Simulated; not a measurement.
# Relaxation around Ga on the In site in In₂O₃

Ga on the In site in In₂O₃, a crystal with space group R3̄c: charge state +1, in a supercell of 80 atoms whose total spin moment was set to 1 μB. The atoms were relaxed with r²SCAN.

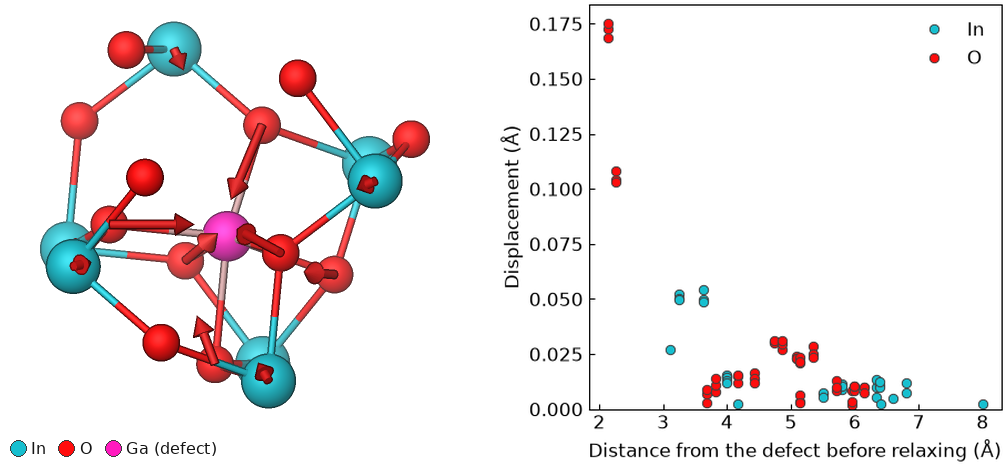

Left: the surroundings of the defect before relaxing, with arrows 9 times as long as the displacements. Right: how far each other atom moves.

The nearest neighbours of the Ga atom are six O. Their distance from it shrinks from 2.19 to 2.06 Å on average. The largest displacement of another atom is 0.17 Å; beyond 5.5 Å, half the shortest distance between a defect and its periodic image, no atom moves by more than 0.02 Å.

Measured cost: 13 min on 8 threads of Arm Neoverse V1, shared host (relaxation of atoms, r2SCAN, spin-polarised, In31GaO48, 80 atoms, charge +1, k-mesh 1×1×1, cutoff 500 eV).
